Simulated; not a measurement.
Geometry relaxation of KNi2S2 (part 1 of 3)

System: KNi2S2 (I4/mmm, 5 atoms in the cell).
Method: DFT r2SCAN, scalar-relativistic, plane waves, PAW, spin-polarised.

The structure derives from an entry of the Crystallography Open Database. Figures and captions count atoms from 1; the log counts them from 0 in places.

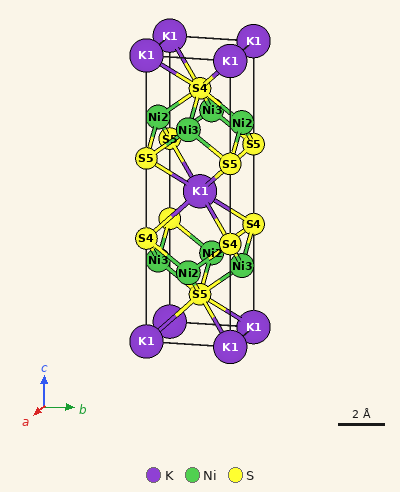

The starting structure (ball-and-stick view of the cell 2 times as large as that of the calculation, set on its symmetry axes, seen slightly off an axis; atoms are numbered from 1 in the order of the input). Near neighbours in the crystal (not all of them lie inside the picture): K has 8 S at 3.23 Å; Ni has 4 S at 2.36 Å; S has 4 K at 3.23 Å and 4 Ni at 2.36 Å.

**Input file**
```yaml
crystal:
  lattice:
    - [-1.8955, 1.8955, 6.4145]
    - [1.8955, -1.8955, 6.4145]
    - [1.8955, 1.8955, -6.4145]
  atoms:
    - { symbol: K, position: [0.0, 0.0, 0.0] }
    - { symbol: Ni, position: [0.75, 0.25, 0.5], spin: 1.29 }
    - { symbol: Ni, position: [0.25, 0.75, 0.5], spin: 1.29 }
    - { symbol: S, position: [0.36, 0.36, 0.0], spin: 0.29 }
    - { symbol: S, position: [0.64, 0.64, 0.0], spin: 0.29 }
basis:
  ecutwfc: 500
kpoints:
  mp_grid: { grid: [8, 8, 8] }
hamiltonian:
  xc: r2scan
scf:
  occupations: { method: gaussian, width: 0.1 }
output:
  forces: true
  stress: true
  eigenvalues: true
  populations: true
magnetization:
  spin_polarized: true
relax:
  adjacent_minimum: "off"
  f_tol: 0.05
  max_steps: 80
  cell: { stress_tol: 0.5 }
```

Launched with:
```bash
dft run input.yaml --threads 2 --pin off --max-ram 5120MiB --backend cpu --events-out ev --progress --plain --runs-dir out
```

**Output**
```
basis.fft_grid_basis auto: the FFT boxes are laid along the combinations [[1, 0, 1], [0, 1, 1], [0, 0, 1]] of the cell's own vectors, 3.791, 3.791 and 6.952 Å long. The dense box has 30×30×54 points. Along the cell's own vectors, as sized, it would have 54×54×54, 3.24 times as many. Of the 16 symmetry operations that the crystal satisfies within crystal.symmetry.tolerance (time reversal apart; of a slab, those that keep its plane) the dense box along the cell's own vectors carries 16, and the one as laid loses 12 of those. basis.fft_grid_basis: typed keeps the cell's own vectors: state it where this run's energies or levels are differenced outside the engine with another run's, or held beside a run that keeps those vectors.
Engine: dft, x86_64-unknown-linux-gnu
Pseudopotentials: kind: paw
Pseudopotential: K, paw, valence charge 9, recommended cutoff 500 eV (meta_gga), K.paw
Pseudopotential: Ni, paw, valence charge 18, recommended cutoff 500 eV (meta_gga), Ni.paw
Pseudopotential: S, paw, valence charge 6, recommended cutoff 500 eV (meta_gga), S.paw
Functional definition: r2SCAN
  parameter k0 = 0.174
  parameter k1 = 0.065
  parameter a1 = 4.9479
  exchange = r2scan_x(k0 = k0, k1 = k1, a1 = a1)
  correlation = r2scan_c
Crystal: 5 atoms, lattice volume = 92.187 Å³
Basis set: ecut = 500 eV, 2315 PW (Γ), FFT grids on a1+a3, a2+a3, a3, exchange–correlation on 120×120×216 points (64 copies of the dense FFT grid, shifted against one another)
Bands: 37, of which v1, the nominal top of the filled ones, is band 29 counted from 1 (28 counted from 0)
Symmetry: 16 space group operations
Space group: I4/mmm (ITA 139), of the structure as read, at distance tolerance 4.5e-5 Å
Magnetic group: BNS 139.531 (UNI 1191), of the structure as read, at distance tolerance 4.5e-5 Å
k-points: 59 of 512
Non-local potential: K, projectors of the file, l = 0: 3, l = 1: 2, l = 2: 2
Non-local potential: Ni, projectors of the file, l = 0: 3, l = 1: 2, l = 2: 3, l = 3: 1
Non-local potential: S, projectors of the file, l = 0: 2, l = 1: 2, l = 2: 2
PAW form: soft (Blöchl's): semilocal exchange-correlation on the pseudo side does not see the compensation charge
PAW frozen core: K, regenerated for the run's functional (the file was generated under x = pbe(κ = 0.804, μ = 0.2195149727645171), c = pbe(β = 0.06672455060314922))
PAW frozen core: Ni, regenerated for the run's functional (the file was generated under x = pbe(κ = 0.804, μ = 0.2195149727645171), c = pbe(β = 0.06672455060314922))
PAW frozen core: S, regenerated for the run's functional (the file was generated under x = pbe(κ = 0.804, μ = 0.2195149727645171), c = pbe(β = 0.06672455060314922))
PAW one-centre angular grid: K, 302 points (default); XC on 160 Gauss nodes
PAW one-centre angular grid: Ni, 590 points (default); XC on 160 Gauss nodes
PAW one-centre angular grid: S, 302 points (default); XC on 160 Gauss nodes
Initial density: superposition of atomic densities (chi_scale 0.1, normalization cell, long waves kept (reshape's long-wave potential 0.06 eV rms))
Starting moments: Σ|m| = 3.16 μB on 4 of 5 sites
Initial wavefunctions: pseudopotential atomic-orbital guess
Functional: x = r2scan, c = r2scan; τ floored in thin density (d = 2e-4 eV/Å³)
SCF iter   1: F=—  HF=-15044.412915 eV  |F-HF|=—  |Δ(HF+E_count)|=         —  Δρ=3.53e-2 (↑3.53e-2 ↓2.91e-2)  dr2=2.97e0  dr2_τ=1.95e-2  dr2_m=5.95e-2  M=2.881 μB ∫|m|=2.950 μB  β_m=1.00  ethr=3.10e-3  ⟨swp⟩=7.5  Hψ=18926  notcnv=0
Mixer restart at iter 1: flushing history
preconditioner: auto → Kerker (q_TF=auto, 2.518 Å⁻¹)  [metal: Δε(μ)=0.002 eV  Ē_g=10.225 eV  σ=0.100 eV  W_gap=0.01  n_scr=24 (ndim 8)  ℏωp=24.2 eV  f_vac=0.000  D(μ)=3.14/eV (n_scr^D=24)]
spin=Collinear: Kerker preconditioning applied to the charge; magnetization (m = ρ↑ − ρ↓) channel mixes plain (no charge-response kernel on spin).
SCF iter   2: F=—  HF=-15046.137004 eV  |F-HF|=—  |Δ(HF+E_count)|=    1.72e0  Δρ=1.79e-2 (↑1.79e-2 ↓1.71e-2)  dr2=1.16e0  dr2_τ=5.45e-3  dr2_m=6.27e-3  M=2.897 μB ∫|m|=3.063 μB  β_m=1.00  ethr=3.10e-3  ⟨swp⟩=2.6  Hψ=7325  notcnv=0  defer=330  κ⁻¹=1.0e0(r=1)
SCF iter   3: F=—  HF=-15047.674313 eV  |F-HF|=—  |Δ(HF+E_count)|=    1.54e0  Δρ=9.45e-3 (↑7.53e-3 ↓9.45e-3)  dr2=3.07e-1  dr2_τ=7.46e-4  dr2_m=3.31e-3  M=2.942 μB ∫|m|=3.192 μB  β_m=1.00  ethr=2.03e-3  ⟨swp⟩=2.7  Hψ=6832  notcnv=0  defer=330  κ⁻¹=8.5e-2(r=2)
SCF iter   4: F=—  HF=-15048.158250 eV  |F-HF|=—  |Δ(HF+E_count)|=   4.84e-1  Δρ=4.45e-3 (↑4.45e-3 ↓4.23e-3)  dr2=7.78e-2  dr2_τ=5.83e-4  dr2_m=5.60e-4  M=2.979 μB ∫|m|=3.252 μB  β_m=1.00  ethr=5.39e-4  ⟨swp⟩=2.3  Hψ=8277  notcnv=0  defer=347  κ⁻¹=1.3e-2(r=3)
SCF iter   5: F=—  HF=-15048.193135 eV  |F-HF|=—  |Δ(HF+E_count)|=         —  Δρ=3.07e-3 (↑2.96e-3 ↓3.07e-3)  dr2=4.15e-2  dr2_τ=2.95e-4  dr2_m=1.70e-4  M=2.994 μB ∫|m|=3.254 μB  β_m=1.00  ethr=1.36e-4  ⟨swp⟩=3.0  Hψ=8316  notcnv=0  defer=347
Mixer restart at iter 5: flushing history
SCF iter   6: F=—  HF=-15048.199357 eV  |F-HF|=—  |Δ(HF+E_count)|=   6.22e-3  Δρ=2.69e-3 (↑2.43e-3 ↓2.69e-3)  dr2=3.18e-2  dr2_τ=1.78e-4  dr2_m=1.14e-4  M=2.996 μB ∫|m|=3.259 μB  β_m=1.00  ethr=7.27e-5  ⟨swp⟩=1.1  Hψ=4374  notcnv=0  defer=347  κ⁻¹=1.0e0(r=1)
SCF iter   7: F=—  HF=-15048.208943 eV  |F-HF|=—  |Δ(HF+E_count)|=   9.59e-3  Δρ=1.39e-3 (↑1.38e-3 ↓1.39e-3)  dr2=1.53e-2  dr2_τ=4.08e-5  dr2_m=5.42e-6  M=2.997 μB ∫|m|=3.261 μB  β_m=1.00  ethr=5.58e-5  ⟨swp⟩=2.8  Hψ=7205  notcnv=0  defer=347  κ⁻¹=7.9e-2(r=2)
SCF iter   8: F=—  HF=-15048.208530 eV  |F-HF|=—  |Δ(HF+E_count)|=   4.13e-4  Δρ=6.81e-4 (↑6.45e-4 ↓6.81e-4)  dr2=4.94e-3  dr2_τ=1.26e-5  dr2_m=2.50e-6  M=2.998 μB ∫|m|=3.259 μB  β_m=1.00  ethr=2.69e-5  ⟨swp⟩=2.1  Hψ=6517  notcnv=0  defer=347  κ⁻¹=1.2e-2(r=3)
SCF iter   9: F=—  HF=-15048.208356 eV  |F-HF|=—  |Δ(HF+E_count)|=   1.74e-4  Δρ=7.21e-4 (↑5.71e-4 ↓7.21e-4)  dr2=1.46e-3  dr2_τ=3.68e-6  dr2_m=1.53e-5  M=2.998 μB ∫|m|=3.258 μB  β_m=1.00  ethr=8.66e-6  ⟨swp⟩=2.3  Hψ=6178  notcnv=0  defer=347  κ⁻¹=7.6e-3(r=4)
SCF iter  10: F=—  HF=-15048.209588 eV  |F-HF|=—  |Δ(HF+E_count)|=   1.23e-3  Δρ=6.56e-4 (↑3.66e-4 ↓6.56e-4)  dr2=1.02e-3  dr2_τ=1.45e-6  dr2_m=2.48e-5  M=2.997 μB ∫|m|=3.262 μB  β_m=1.00  ethr=2.56e-6  ⟨swp⟩=2.0  Hψ=5996  notcnv=0  defer=347  κ⁻¹=7.1e-4(r=5)
SCF iter  11: F=—  HF=-15048.209403 eV  |F-HF|=—  |Δ(HF+E_count)|=   1.85e-4  Δρ=2.39e-4 (↑2.10e-4 ↓2.39e-4)  dr2=1.32e-4  dr2_τ=7.49e-7  dr2_m=3.96e-6  M=2.996 μB ∫|m|=3.260 μB  β_m=1.00  ethr=1.79e-6  ⟨swp⟩=2.0  Hψ=6121  notcnv=0  defer=347  κ⁻¹=3.8e-4(r=6)
SCF iter  12: F=—  HF=-15048.209373 eV  |F-HF|=—  |Δ(HF+E_count)|=   2.99e-5  Δρ=3.79e-4 (↑2.35e-4 ↓3.79e-4)  dr2=2.05e-4  dr2_τ=6.50e-7  dr2_m=5.54e-6  M=2.996 μB ∫|m|=3.257 μB  β_m=1.00  ethr=2.32e-7  ⟨swp⟩=2.0  Hψ=6011  notcnv=0  defer=347  κ⁻¹=2.7e-4(r=7)
SCF iter  13: F=—  HF=-15048.209437 eV  |F-HF|=—  |Δ(HF+E_count)|=   6.39e-5  Δρ=1.68e-4 (↑8.03e-5 ↓1.68e-4)  dr2=3.65e-5  dr2_τ=1.52e-7  dr2_m=2.39e-6  M=2.996 μB ∫|m|=3.257 μB  β_m=1.00  ethr=2.32e-7  ⟨swp⟩=2.2  Hψ=6739  notcnv=0  defer=347  κ⁻¹=9.8e-5(r=8)
SCF iter  14: F=—  HF=-15048.209462 eV  |F-HF|=—  |Δ(HF+E_count)|=   2.54e-5  Δρ=7.19e-5 (↑4.71e-5 ↓7.19e-5)  dr2=1.11e-5  dr2_τ=5.42e-8  dr2_m=1.97e-7  M=2.997 μB ∫|m|=3.258 μB  β_m=1.00  ethr=6.40e-8  ⟨swp⟩=2.1  Hψ=5571  notcnv=0  defer=347  κ⁻¹=2.9e-5(r=8)
SCF iter  15: F=—  HF=-15048.209472 eV  |F-HF|=—  |Δ(HF+E_count)|=   9.85e-6  Δρ=3.19e-5 (↑1.71e-5 ↓3.19e-5)  dr2=2.41e-6  dr2_τ=1.62e-8  dr2_m=1.11e-7  M=2.997 μB ∫|m|=3.259 μB  β_m=1.00  ethr=1.94e-8  ⟨swp⟩=2.2  Hψ=5519  notcnv=0  defer=347  κ⁻¹=1.9e-5(r=8)
SCF iter  16: F=—  HF=-15048.209475 eV  |F-HF|=—  |Δ(HF+E_count)|=   3.09e-6  Δρ=2.19e-5 (↑1.38e-5 ↓2.19e-5)  dr2=8.57e-7  dr2_τ=3.61e-9  dr2_m=2.11e-8  M=2.997 μB ∫|m|=3.258 μB  β_m=1.00  ethr=4.23e-9  ⟨swp⟩=2.0  Hψ=6910  notcnv=0  defer=347  κ⁻¹=1.0e-5(r=8)
SCF iter  17: F=—  HF=-15048.209475 eV  |F-HF|=—  |Δ(HF+E_count)|=   1.45e-7  Δρ=7.96e-6 (↑6.51e-6 ↓7.96e-6)  dr2=1.24e-7  dr2_τ=1.59e-9  dr2_m=2.60e-9  M=2.997 μB ∫|m|=3.258 μB  β_m=1.00  ethr=1.50e-9  ⟨swp⟩=2.0  Hψ=5852  notcnv=0  defer=347  κ⁻¹=1.2e-5(r=8)
SCF iter  18: F=—  HF=-15048.209475 eV  |F-HF|=—  |Δ(HF+E_count)|=   1.00e-7  Δρ=3.93e-6 (↑3.09e-6 ↓3.93e-6)  dr2=3.98e-8  dr2_τ=3.22e-10  dr2_m=1.26e-9  M=2.997 μB ∫|m|=3.258 μB  β_m=1.00  ethr=2.17e-10  ⟨swp⟩=2.0  Hψ=7396  notcnv=0  defer=347  κ⁻¹=1.1e-5(r=8)
SCF iter  19: F=-15048.209475 eV  HF=-15048.209475 eV  |F-HF|=9.86e-9  |Δ(HF+E_count)|=   4.85e-8  Δρ=2.99e-6 (↑1.70e-6 ↓2.99e-6)  dr2=2.08e-8  dr2_τ=1.55e-10  dr2_m=1.30e-9  M=2.997 μB ∫|m|=3.258 μB  ethr=6.98e-11  ⟨swp⟩=9.5  Hψ=20611  notcnv=0
SCF 1 converged in 19 iterations: F = -15048.209475 eV  dr2 = 2.08e-8
  greatest PAW one-centre occupation: 1.003 electrons in one spin orbital (limit 2), on the Ni atom at site 2 (counted from 0), in its partial waves of l = 1
relax step   1: F+E_penalty+E_count = -15048.20947523 eV  Δ(F+E_penalty+E_count) = +0.000e0 eV  max|allowed force component| = 1.330e0 eV/Å  Δτ_max = 0.0000 Å  P = -4.415 GPa  Ω = 92.187 Å³  (19 SCF iters, dr2 threshold 1.00e-7 eV, accepted)
Crystal: 5 atoms, lattice volume = 93.303 Å³
Basis set: ecut = 500 eV, 2365 PW (Γ), FFT grids on a1+a3, a2+a3, a3, exchange–correlation on 120×120×216 points (64 copies of the dense FFT grid, shifted against one another)
Initial density: handed on by an earlier stage of this run
Starting moments: Σ|m| = 3.16 μB on 4 of 5 sites; this step starts from the density that it was given
Initial wavefunctions: those handed on with the density
iter 1 solved again at ethr=8.13e-5 eV; its pass at ethr=3.10e-3 eV (dr2=4.63e-2 eV) is discarded
SCF iter   1: F=—  HF=-15048.267041 eV  |F-HF|=—  |Δ(HF+E_count)|=         —  Δρ=5.80e-3 (↑3.80e-3 ↓5.80e-3)  dr2=6.76e-2  dr2_τ=2.10e-2  dr2_m=1.30e-3  M=2.990 μB ∫|m|=3.237 μB  β_m=1.00  ethr=8.13e-5  ⟨swp⟩=2.0  Hψ=27057  notcnv=0
eigensolver tolerance schedule calibrated: the retry pair's looser diagonalisation under-reported the residual by θ = 0.31 (0.20/decade); ethr = c·dr2/N_el runs at the constant in force after the calibration composes with the one it found (an armed cap, an earlier calibration), c = 2.5e-2
preconditioner: auto → Kerker (q_TF=auto, 2.513 Å⁻¹)  [metal: Δε(μ)=0.009 eV  Ē_g=10.717 eV  σ=0.100 eV  W_gap=0.05  n_scr=24 (ndim 8)  ℏωp=24.0 eV  f_vac=0.043  D(μ)=2.36/eV (n_scr^D=12)]
spin=Collinear: Kerker preconditioning applied to the charge; magnetization (m = ρ↑ − ρ↓) channel mixes plain (no charge-response kernel on spin).
SCF iter   2: F=—  HF=-15048.352674 eV  |F-HF|=—  |Δ(HF+E_count)|=   8.56e-2  Δρ=1.94e-3 (↑1.94e-3 ↓1.78e-3)  dr2=9.67e-3  dr2_τ=3.34e-4  dr2_m=1.14e-3  M=2.963 μB ∫|m|=3.205 μB  β_m=1.00  ethr=2.99e-5  ⟨swp⟩=2.0  Hψ=8685  notcnv=0  κ⁻¹=1.0e0(r=1)
SCF iter   3: F=—  HF=-15048.357411 eV  |F-HF|=—  |Δ(HF+E_count)|=   4.74e-3  Δρ=1.12e-3 (↑1.04e-3 ↓1.12e-3)  dr2=5.31e-3  dr2_τ=1.36e-5  dr2_m=8.23e-6  M=2.963 μB ∫|m|=3.204 μB  β_m=1.00  ethr=4.28e-6  ⟨swp⟩=2.0  Hψ=7693  notcnv=0  κ⁻¹=3.1e-2(r=2)
SCF iter   4: F=—  HF=-15048.361261 eV  |F-HF|=—  |Δ(HF+E_count)|=   3.85e-3  Δρ=5.84e-4 (↑5.84e-4 ↓5.17e-4)  dr2=1.19e-3  dr2_τ=2.59e-6  dr2_m=4.55e-6  M=2.963 μB ∫|m|=3.203 μB  β_m=1.00  ethr=2.35e-6  ⟨swp⟩=2.0  Hψ=6126  notcnv=0  κ⁻¹=8.3e-3(r=3)
SCF iter   5: F=—  HF=-15048.363414 eV  |F-HF|=—  |Δ(HF+E_count)|=   2.15e-3  Δρ=5.73e-4 (↑2.80e-4 ↓5.73e-4)  dr2=5.44e-4  dr2_τ=2.26e-6  dr2_m=2.45e-5  M=2.962 μB ∫|m|=3.202 μB  β_m=1.00  ethr=5.24e-7  ⟨swp⟩=2.0  Hψ=7388  notcnv=0  κ⁻¹=4.9e-4(r=4)
SCF iter   6: F=—  HF=-15048.364282 eV  |F-HF|=—  |Δ(HF+E_count)|=   8.68e-4  Δρ=4.29e-4 (↑1.54e-4 ↓4.29e-4)  dr2=3.23e-4  dr2_τ=8.27e-7  dr2_m=2.42e-5  M=2.959 μB ∫|m|=3.198 μB  β_m=1.00  ethr=2.41e-7  ⟨swp⟩=2.0  Hψ=6908  notcnv=0  κ⁻¹=1.6e-4(r=5)
SCF iter   7: F=—  HF=-15048.364689 eV  |F-HF|=—  |Δ(HF+E_count)|=   4.07e-4  Δρ=1.97e-4 (↑1.58e-4 ↓1.97e-4)  dr2=1.18e-4  dr2_τ=4.10e-7  dr2_m=6.25e-6  M=2.954 μB ∫|m|=3.192 μB  β_m=1.00  ethr=1.43e-7  ⟨swp⟩=2.4  Hψ=8000  notcnv=0  κ⁻¹=5.0e-5(r=6)
SCF iter   8: F=—  HF=-15048.364895 eV  |F-HF|=—  |Δ(HF+E_count)|=   2.06e-4  Δρ=8.66e-5 (↑8.66e-5 ↓7.96e-5)  dr2=3.07e-5  dr2_τ=1.17e-7  dr2_m=5.77e-7  M=2.951 μB ∫|m|=3.188 μB  β_m=1.00  ethr=5.22e-8  ⟨swp⟩=2.0  Hψ=7742  notcnv=0  κ⁻¹=1.5e-5(r=7)
SCF iter   9: F=—  HF=-15048.364966 eV  |F-HF|=—  |Δ(HF+E_count)|=   7.08e-5  Δρ=4.37e-5 (↑4.31e-5 ↓4.37e-5)  dr2=9.69e-6  dr2_τ=4.37e-8  dr2_m=1.30e-7  M=2.950 μB ∫|m|=3.187 μB  β_m=1.00  ethr=1.36e-8  ⟨swp⟩=2.6  Hψ=8717  notcnv=0  κ⁻¹=5.0e-6(r=8)
SCF iter  10: F=—  HF=-15048.364965 eV  |F-HF|=—  |Δ(HF+E_count)|=   1.02e-6  Δρ=3.14e-5 (↑2.20e-5 ↓3.14e-5)  dr2=4.20e-6  dr2_τ=1.19e-8  dr2_m=8.25e-8  M=2.950 μB ∫|m|=3.187 μB  β_m=1.00  ethr=4.29e-9  ⟨swp⟩=2.0  Hψ=7736  notcnv=0  κ⁻¹=3.7e-5(r=8)
SCF iter  11: F=—  HF=-15048.364966 eV  |F-HF|=—  |Δ(HF+E_count)|=   1.50e-6  Δρ=2.09e-5 (↑1.44e-5 ↓2.09e-5)  dr2=9.11e-7  dr2_τ=7.03e-9  dr2_m=8.99e-8  M=2.950 μB ∫|m|=3.187 μB  β_m=1.00  ethr=1.86e-9  ⟨swp⟩=2.0  Hψ=7742  notcnv=0  κ⁻¹=2.3e-5(r=8)
SCF iter  12: F=—  HF=-15048.364966 eV  |F-HF|=—  |Δ(HF+E_count)|=   2.57e-7  Δρ=1.08e-5 (↑1.08e-5 ↓1.06e-5)  dr2=3.66e-7  dr2_τ=3.40e-9  dr2_m=1.17e-8  M=2.949 μB ∫|m|=3.187 μB  β_m=1.00  ethr=4.03e-10  ⟨swp⟩=2.0  Hψ=7742  notcnv=0  κ⁻¹=5.0e-5(r=8)
SCF iter  13: F=-15048.364967 eV  HF=-15048.364967 eV  |F-HF|=9.02e-8  |Δ(HF+E_count)|=   8.02e-8  Δρ=1.13e-5 (↑6.18e-6 ↓1.13e-5)  dr2=1.12e-7  dr2_τ=1.02e-9  dr2_m=4.91e-8  M=2.950 μB ∫|m|=3.187 μB  ethr=1.62e-10  ⟨swp⟩=2.9  Hψ=16290  notcnv=0
the search or the solves at the SCF's close seem to have found levels that the self-consistency loop had missed (the run counts 1). By its estimate they hold under 1e-12 electrons; where the run keeps them, the occupations were computed again with them
SCF 2 converged in 13 iterations: F = -15048.364967 eV  dr2 = 1.12e-7
[... from here on the iterations of each SCF are left out, up to the last one ...]
relax step   2: F+E_penalty+E_count = -15048.36496665 eV  Δ(F+E_penalty+E_count) = -1.555e-1 eV  max|allowed force component| = 4.576e-1 eV/Å  Δτ_max = 0.0932 Å  P = -2.769 GPa  Ω = 93.303 Å³  energy of the carried Pulay correction = -5.238e-4 eV  (13 SCF iters, dr2 threshold 5.00e-7 eV, accepted)
Crystal: 5 atoms, lattice volume = 90.823 Å³
Basis set: ecut = 500 eV, 2317 PW (Γ), FFT grids on a1+a3, a2+a3, a3, exchange–correlation on 120×120×216 points (64 copies of the dense FFT grid, shifted against one another)
preconditioner: auto → Kerker (q_TF=auto, 2.016 Å⁻¹)  [metal: Δε(μ)=0.031 eV  Ē_g=10.926 eV  σ=0.100 eV  W_gap=0.17  n_scr=12 (ndim 8)  ℏωp=24.3 eV  f_vac=0.039  D(μ)=2.91/eV (n_scr^D=24)]
spin=Collinear: Kerker preconditioning applied to the charge; magnetization (m = ρ↑ − ρ↓) channel mixes plain (no charge-response kernel on spin).
SCF 3 converged in 13 iterations: F = -15048.402723 eV  dr2 = 4.33e-7
relax step   3: F+E_penalty+E_count = -15048.40272289 eV  Δ(F+E_penalty+E_count) = -3.776e-2 eV  max|allowed force component| = 6.576e-2 eV/Å  Δτ_max = 0.0284 Å  P = -0.149 GPa  Ω = 90.823 Å³  energy of the carried Pulay correction = +6.494e-4 eV  (13 SCF iters, dr2 threshold 5.00e-7 eV, accepted)
Crystal: 5 atoms, lattice volume = 90.264 Å³
Basis set: ecut = 500 eV, 2267 PW (Γ), FFT grids on a1+a3, a2+a3, a3, exchange–correlation on 120×120×216 points (64 copies of the dense FFT grid, shifted against one another)
preconditioner: auto → Kerker (q_TF=auto, 2.015 Å⁻¹)  [metal: Δε(μ)=0.011 eV  Ē_g=10.939 eV  σ=0.100 eV  W_gap=0.06  n_scr=12 (ndim 8)  ℏωp=24.4 eV  f_vac=0.038  D(μ)=2.78/eV (n_scr^D=20)]
spin=Collinear: Kerker preconditioning applied to the charge; magnetization (m = ρ↑ − ρ↓) channel mixes plain (no charge-response kernel on spin).
SCF 4 converged in 8 iterations: F = -15048.403881 eV  dr2 = 9.14e-8
relax step   4: F+E_penalty+E_count = -15048.40388140 eV  Δ(F+E_penalty+E_count) = -1.159e-3 eV  max|allowed force component| = 1.584e-3 eV/Å  Δτ_max = 0.0094 Å  P = -0.010 GPa  Ω = 90.264 Å³  energy of the carried Pulay correction = +9.182e-4 eV  (8 SCF iters, dr2 threshold 2.70e-7 eV, accepted)
Initial wavefunctions: pseudopotential atomic-orbital guess (no wavefunctions were taken with the density)
iter 1 solved again at ethr=1.55e-7 eV; its pass at ethr=3.10e-3 eV (dr2=8.81e-5 eV) is discarded
```
